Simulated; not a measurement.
# Single-point calculation, with input and output: Fe

System: Fe (R-3m, 1 atom in the cell).
Method: DFT PBE, scalar-relativistic, plane waves, PAW, spin-polarised.

The structure derives from a Materials Project entry. It belongs to a series of runs on one base structure; here: band edges of the strained film's bulk. Figures and captions count atoms from 1; the log counts them from 0 in places.

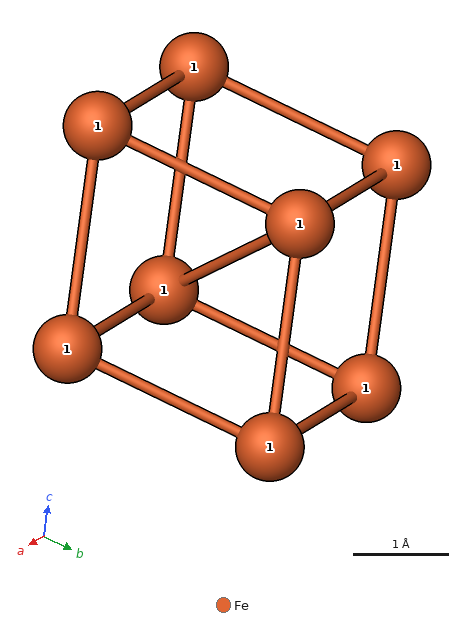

Fig. 1: The structure (ball-and-stick view of the reduced cell, seen slightly off an axis; atoms are numbered from 1 in the order of the input). Near neighbours in the crystal (not all of them lie inside the picture): Fe has 8 Fe at 2.39 to 2.54 Å.

## Input file
```yaml
crystal:
  lattice:
    - [3.8679403699, 1.01e-08, -0.0003682594]
    - [-1.9339701762, 3.3497346257, 0.0003682595]
    - [-1.934051333, 1.1166250577, 0.8454405407]
  atoms:
    - { symbol: Fe, position: [0.0, 0.0, 0.0], spin: 2.4 }
basis:
  ecutwfc: 420
kpoints:
  mp_grid: { grid: [9, 9, 39] }
hamiltonian:
  xc: pbe
scf:
  occupations: { method: gaussian, width: 0.1 }
output:
  forces: true
  stress: true
  eigenvalues: true
  populations: true
magnetization:
  spin_polarized: true
```

Run as:
```bash
dft run input.yaml --threads 4 --pin off --max-ram 8192MiB --backend cpu --events-out ev --progress --plain --runs-dir out
```

## Output
```
basis.fft_grid_basis auto: the FFT boxes are laid along the combinations [[1, 0, 1], [0, 1, -1], [0, 0, 1]] of the cell's own vectors, 2.388, 2.388 and 2.388 Å long. The dense box has 16×16×16 points. Along the cell's own vectors, as sized, it would have 27×27×16, 2.85 times as many. basis.fft_grid_basis: typed keeps the cell's own vectors: state it where this run's energies or levels are differenced outside the engine with another run's, or held beside a run that keeps those vectors.
Engine: dft, x86_64-unknown-linux-gnu
Pseudopotentials: kind: paw
Pseudopotential: Fe, paw, valence charge 16, recommended cutoff 420 eV (normal), Fe.paw
Functional definition: PBE
  parameter kappa = 0.804
  parameter beta = 0.06672455060314922
  exchange = pbe_x(kappa = kappa, mu = beta*pi^2/3)
  correlation = pbe_c(beta = beta)
Crystal: 1 atoms, lattice volume = 10.951 Å³
Basis set: ecut = 420 eV, 207 PW (Γ), FFT grids on a1+a3, a2−a3, a3, exchange–correlation on 32×32×32 points (8 copies of the dense FFT grid, shifted against one another)
Bands: 14, of which v1, the nominal top of the filled ones, is band 8 counted from 1 (7 counted from 0)
Symmetry: 4 space group operations
Space group: C2/m (ITA 12), of the structure as read, at distance tolerance 2.2e-5 Å
Magnetic group: BNS 12.58 (UNI 65), of the structure as read, at distance tolerance 2.2e-5 Å
k-points: 880 of 3159
Non-local potential: Fe, projectors of the file, l = 0: 3, l = 1: 2, l = 2: 3, l = 3: 1
PAW form: soft (Blöchl's): semilocal exchange-correlation on the pseudo side does not see the compensation charge
PAW one-centre angular grid: Fe, 590 points (default); XC on 64 Gauss nodes
Initial density: superposition of atomic densities (chi_scale 0.1, normalization cell)
Starting moments: Σ|m| = 2.4 μB on 1 of 1 site
Initial wavefunctions: pseudopotential atomic-orbital guess
Functional: x = pbe(κ = 0.804, μ = 0.2195149727645171), c = pbe(β = 0.06672455060314922)
SCF iter   1: F=—  HF=-4480.510610 eV  |F-HF|=—  |Δ(HF+E_count)|=         —  Δρ=8.63e-2 (↑8.63e-2 ↓8.13e-2)  dr2=1.79e0  dr2_m=8.09e-2  M=2.045 μB ∫|m|=2.069 μB  β_m=0.30  ethr=3.10e-3  ⟨swp⟩=4.8  Hψ=119475  notcnv=0
Mixer restart at iter 1: flushing history
preconditioner: auto → none  [metal: Δε(μ)=0.002 eV  Ē_g=14.830 eV  σ=0.100 eV  W_gap=0.01  n_scr=0 (ndim 8)  ℏωp=31.7 eV  f_vac=0.000  D(μ)=0.86/eV (n_scr^D=12)]
SCF iter   2: F=—  HF=-4479.772273 eV  |F-HF|=—  |Δ(HF+E_count)|=   7.38e-1  Δρ=4.22e-2 (↑4.22e-2 ↓2.45e-2)  dr2=4.17e-2  dr2_m=9.67e-2  M=2.200 μB ∫|m|=2.254 μB  β_m=0.29  ethr=3.10e-3  ⟨swp⟩=3.5  Hψ=62594  notcnv=0  defer=2195
SCF iter   3: F=—  HF=-4480.010308 eV  |F-HF|=—  |Δ(HF+E_count)|=   2.38e-1  Δρ=2.44e-2 (↑2.44e-2 ↓2.17e-2)  dr2=5.63e-3  dr2_m=4.95e-2  M=2.181 μB ∫|m|=2.242 μB  β_m=0.64  ethr=2.60e-4  ⟨swp⟩=2.6  Hψ=47609  notcnv=0  defer=2213
SCF iter   4: F=—  HF=-4480.436230 eV  |F-HF|=—  |Δ(HF+E_count)|=   4.26e-1  Δρ=1.35e-2 (↑1.35e-2 ↓4.14e-3)  dr2=2.34e-2  dr2_m=2.74e-3  M=2.172 μB ∫|m|=2.267 μB  β_m=0.82  ethr=3.52e-5  ⟨swp⟩=2.5  Hψ=49489  notcnv=0  defer=2213
SCF iter   5: F=—  HF=-4480.454179 eV  |F-HF|=—  |Δ(HF+E_count)|=   1.79e-2  Δρ=1.50e-3 (↑1.50e-3 ↓4.89e-4)  dr2=2.95e-4  dr2_m=3.02e-5  M=2.153 μB ∫|m|=2.255 μB  β_m=0.86  ethr=3.52e-5  ⟨swp⟩=2.3  Hψ=49031  notcnv=0  defer=2182
SCF iter   6: F=—  HF=-4480.454310 eV  |F-HF|=—  |Δ(HF+E_count)|=   1.30e-4  Δρ=9.75e-5 (↑9.75e-5 ↓9.42e-5)  dr2=6.22e-7  dr2_m=5.26e-7  M=2.151 μB ∫|m|=2.254 μB  β_m=0.93  ethr=1.84e-6  ⟨swp⟩=2.2  Hψ=37931  notcnv=0  defer=2175
SCF iter   7: F=—  HF=-4480.454311 eV  |F-HF|=—  |Δ(HF+E_count)|=   1.17e-6  Δρ=5.56e-5 (↑2.60e-5 ↓5.56e-5)  dr2=4.89e-7  dr2_m=2.44e-8  M=2.151 μB ∫|m|=2.254 μB  β_m=0.96  ethr=3.89e-9  ⟨swp⟩=2.1  Hψ=35431  notcnv=0  defer=2175
SCF iter   8: F=—  HF=-4480.454311 eV  |F-HF|=—  |Δ(HF+E_count)|=   6.22e-8  Δρ=1.44e-5 (↑4.61e-6 ↓1.44e-5)  dr2=2.13e-8  dr2_m=5.02e-9  M=2.151 μB ∫|m|=2.254 μB  β_m=0.98  ethr=3.06e-9  ⟨swp⟩=1.7  Hψ=28615  notcnv=0  defer=2175
SCF iter   9: F=-4480.454311 eV  HF=-4480.454311 eV  |F-HF|=2.67e-9  |Δ(HF+E_count)|=   2.57e-8  Δρ=3.28e-6 (↑3.17e-6 ↓3.28e-6)  dr2=3.10e-9  dr2_m=2.10e-11  M=2.151 μB ∫|m|=2.254 μB  ethr=1.33e-10  ⟨swp⟩=5.5  Hψ=96578  notcnv=0
SCF 1 converged in 9 iterations: F = -4480.454311 eV  dr2 = 3.10e-9
  greatest PAW one-centre occupation: 1.001 electrons in one spin orbital (limit 2), on the Fe atom at site 0 (counted from 0), in its partial waves of l = 1
```

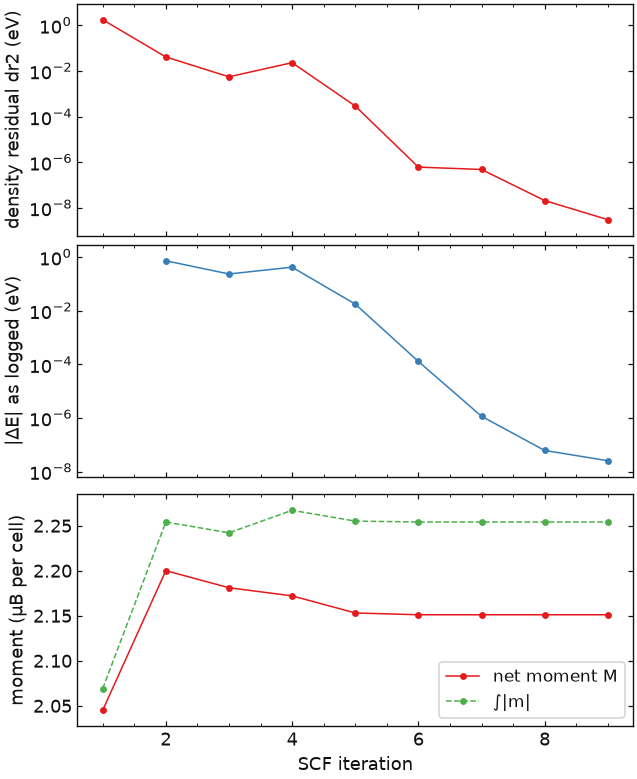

Fig. 2: Convergence of the self-consistent field: density residual dr2, size of the energy change and magnetic moment against the SCF iteration. The residual comes down, with one marked jump up, by a factor of about 4, at step 4. The net moment goes from 2.0 to 2.2 μB per cell.

```
SCF converged after 9 iterations
Magnetization: 2.1506 μB (9.0753 up, 6.9247 down)
Absolute magnetization: 2.2544 μB (∫|ρ↑−ρ↓|, with the PAW one-centre terms)
Spin contamination: 0.0331 ħ² per cell (⟨S²⟩ above its minimum at these occupations)
Per-site moments (μB) at R_I (Å): [(2.1848133871354825, 0.9849102021315835)]
Free energy (F): -4480.454311 eV
Harris-Foulkes:  -4480.454311 eV  (|F-HF|=2.67e-9)
Internal energy: -4480.449560 eV  (E = F + TS)
E sigma→0 (E₀):  -4480.451936 eV
Entropy (-TS):   -0.004751 eV (-4.751 meV/atom)
Fermi energy:    19.430464 eV
--- Per-component energies (eV) ---
  E_band       = -199.055063
  E_kinetic    = 351.866817
  E_local      = -2021.676939  (includes V_loc(G=0)·N_el)
  E_nonlocal   = 218.050378
  E_hartree    = 851.892614
  E_xc         = -118.378604
  E_vxc        = -152.471948  (∫ρ·V_xc dr)
  E_paw        = -1366.164226  (= ΣΔE_a)
  E_vpaw       = -298.606241  (= ΣTr[D̂ρ^β])
  E_aug_tail   = 0.000923  (compensation charges beyond the density's cutoff)
  E_ewald      = -2396.040522
  E_smearing   = -0.004751  (= −TS)
  E_closure    = 0.000000  (closes the sum)
  Σ components = -4480.454311   (vs F -4480.454311, Δ=0.00e0)
--- Forces (eV/Å), atoms counted from 1 ---
  atom   1  Fe     0.00000000     0.00000000     0.00000000
  max |Σ_I F_I| component: 1.23e-32 eV/Å
--- Stress (GPa, compression-positive) ---
       14.057373       0.015902      -0.004509
        0.015902      14.075735       0.002603
       -0.004507       0.002602      -0.010161
  P = ⅓ Tr σ = 9.3743 GPa (93.743 kbar)
--- Band table (eV; the first three rows and the last of 1760) ---
  k-point 0 ↑: bands = ["-68.7209", "-34.5387", "-34.4465", "-34.4462", "10.6423", "16.8042", "16.8049", "17.3554", "18.3703", "18.3705", "43.3397", "43.3450", "45.3659", "49.2879"]
  k-point 1 ↑: bands = ["-68.7181", "-34.5526", "-34.4495", "-34.4493", "10.7959", "16.7679", "16.7686", "17.4400", "18.3676", "18.3678", "42.6317", "42.6367", "45.5013", "48.6916"]
  k-point 2 ↑: bands = ["-68.7104", "-34.5912", "-34.4586", "-34.4583", "11.2459", "16.6608", "16.6615", "17.6913", "18.3680", "18.3681", "41.0211", "41.0256", "45.7221", "45.9077"]
  k-point 879 ↓: bands = ["-66.0098", "-32.4442", "-32.1675", "-31.9456", "16.1531", "17.5794", "18.7299", "20.8543", "21.4405", "24.3031", "28.9118", "32.5344", "41.1280", "45.7091"]
--- Löwdin populations: 1 site ---
  site symbol       q [e]    m [muB]
     0     Fe     15.7826     2.2149
  spilling = 0.013585 (of n_electrons = 16.000000)
```

## File populations.tsv
```
# site	symbol	l	j	q_up	q_dn
# orbitals = lowdin
# n_electrons = 16.000000
# spilling = 0.013585
0	Fe	0_3S	-	0.991893	0.992199
0	Fe	0_4S	-	0.431675	0.476072
0	Fe	1_3P	-	2.998103	2.997689
0	Fe	2_3D	-	4.577109	2.317894
```

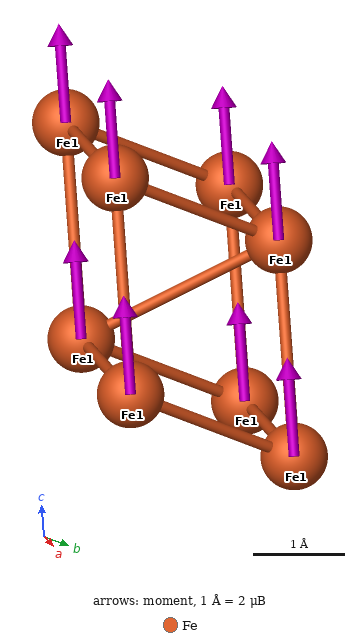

Fig. 3: Magnetic moments of the sites as pink arrows (ball-and-stick view of the reduced cell, seen slightly off an axis; atoms are numbered from 1 in the order of the input); small moments hardly show. The run is collinear, so the axis drawn is arbitrary. Site moments: Fe1 (2.18 μB). They are counted near the atoms and needn't add up to the moment of the cell.

## Summary

| quantity | value |
| --- | --- |
| outcome | converged |
| space group (tolerance 0.01 Å) | R-3m (166) |
| electrons treated | 16 |
| free energy | −4480.4543 eV |
| Fermi energy | 19.430 eV |
| gap on the k-point mesh | none (metallic) |
| net moment of the cell | 2.15 μB |
| integrated absolute moment | 2.25 μB |
| pressure | 9.37 GPa |
| largest force (length of the vector) | under 0.001 eV/Å |
| hardware | 4 threads of Intel Xeon (Granite Rapids), 192 GiB of memory available, shared host |
| wall time | 4.3 s (CPU time 15 s) |
| peak memory | 0.6 GiB |
